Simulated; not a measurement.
# AlGe+ (singlet): inputs that go wrong at distance Ge1–Al2 = 2.860 Å

3 inputs are run for AlGe+ (singlet) as typed; the log has to tell whether the result can be used and what must change.

Program: an electronic-structure code, Gaussian basis. Level of theory: the settings change from run to run. These are calculated values, not measurements.

## (1) What is computed

The geometry derives from a PBE0/def2-TZVP stationary point (not a proven minimum). One bond is set to the value named and the two fragments are kept rigid. No spin-orbit coupling is included. The filled d shell of Ge counts as core when cores are frozen.

2 atoms, charge 1, spin multiplicity 1.

Atoms are counted from 1 here; the program's logs count them from 0.

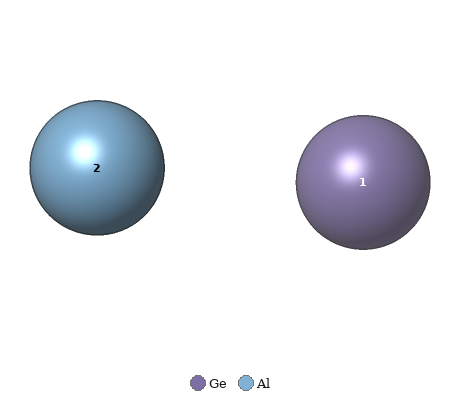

The structure; germanium purple, aluminium light blue; atoms are numbered from 1 in the order of the file.

## (2) Input 1

in.yaml

```yaml
crystal:
  periodic: [false, false, false]
  atoms:
    - {symbol: Ge, position_ang: [0.000000, 0.000000, 0.000000]}
    - {symbol: Al, position_ang: [0.000000, 0.000000, 2.860000]}
basis:
  gaussian: {orbitals: 6-31G, point_charges: [{charge: -1.00, position_ang: [4.424, 0.519, 0.412]}]}
total_charge: 1
magnetization: {spin_polarized: false}
correlation: {method: ccsd_t, frozen_orbitals: {Ge: 9}}
accuracy: high
output: {forces: true}
```

Launch:

```bash
dft run in.yaml --threads 1 --pin off --events-out ev --progress --plain --max-ram 2393MiB
```

Output:

```text
Functional definition: HF
  name "HF"
  cite "Fock, Z. Phys. 61, 126 (1930) doi:10.1007/BF01340294"
  parent pbe
  exchange = exact_x
  correlation = 0
Error: "frozen_orbitals" has no count for Al
```

Run time: 0.29 s. Hardware: 1 thread of Intel Xeon at 2.50GHz, shared host.

**Diagnosis.** The run was refused. The frozen-orbital counts are incomplete or too large. Fix: leave frozen_orbitals out, or give each element a count that its core has.

## (3) Input 2

in.yaml

```yaml
crystal:
  periodic: [false, false, false]
  atoms:
    - {symbol: Ge, position_ang: [0.000000, 0.000000, 0.000000]}
    - {symbol: Al, position_ang: [0.000000, 0.000000, 2.860000]}
basis:
  gaussian: {orbitals: cc-pVTZ, point_charges: [{charge: 1.00, position_ang: [3.642, 0.802, -0.683]}]}
total_charge: 1
magnetization: {spin_polarized: false}
correlation: {method: mp2, frozen_orbitals: {Ge: 20}}
scf: {omitted_lower_state_checks: [cluster_reference]}
output: {forces: true}
```

The command is unchanged.

Output:

```text
Functional definition: HF
  name "HF"
  cite "Fock, Z. Phys. 61, 126 (1930) doi:10.1007/BF01340294"
  parent pbe
  exchange = exact_x
  correlation = 0
these checks for a lower state are left out or cut short: cluster_reference
Error: "frozen_orbitals" has no count for Al
```

Wall time 0.38 s (1 thread of Intel Xeon at 2.50GHz, shared host).

Diagnosis: The run was refused. The frozen-orbital counts are incomplete or too large. To mend it, leave frozen_orbitals out, or give each element a count that its core has.

## (4) Input 3

in.yaml

```yaml
crystal:
  periodic: [false, false, false]
  atoms:
    - {symbol: Ge, position_ang: [0.000000, 0.000000, 0.000000]}
    - {symbol: Al, position_ang: [0.000000, 0.000000, 5.404542]}
basis:
  gaussian: {orbitals: cc-pVDZ}
total_charge: 1
magnetization: {spin_polarized: true, initial_magnetization: 0}
hamiltonian: {xc: hf}
output: {orbitals: {seedname: orbitals}}
```

The command is unchanged.

Output, shortened:

```text
Functional definition: HF
  name "HF"
  cite "Fock, Z. Phys. 61, 126 (1930) doi:10.1007/BF01340294"
  parent pbe
[...]
511 factors; integrals over basis functions are off by at most 2.0e-4 eV
[...]
mean field -63047.43016399 eV, -2316.9503234437 hartree, gradient 2.3e-6 eV, S^2 1.024025; 8 other end points of the search recorded, 0 dependent functions left out
reference -63047.43016399 eV, -2316.9503234437 hartree; 22, 22 occupied and 23, 23 virtual orbitals, 511 factors
Total energy: -63047.43016399 eV, -2316.9503234437 hartree
```

Wall time 24 s (1 thread of Intel Xeon at 2.50GHz, shared host).

What is wrong: The run converged, which proves nothing about the input. The coordinates are scaled by the bohr-ångström factor. The shortest distance is 5.40 Å, against 2.86 Å in the geometry of step 1. Its energy belongs to another geometry. Fix: restore the coordinates in ångström.

## (5) How the runs ended

```
input                 level      ended                                                   cause    time
    1  CCSD(T) on RHF/6-31G    refused   the frozen-orbital counts are incomplete or too large  0.29 s
    2    MP2 on RHF/cc-pVTZ    refused   the frozen-orbital counts are incomplete or too large  0.38 s
    3            HF/cc-pVDZ  converged  the coordinates are scaled by the bohr-ångström factor    24 s
```

2 refused, 1 converged. The input that converges on a wrong geometry or spin is the dangerous one: no error points at it, so geometry and ⟨S²⟩ have to be checked.
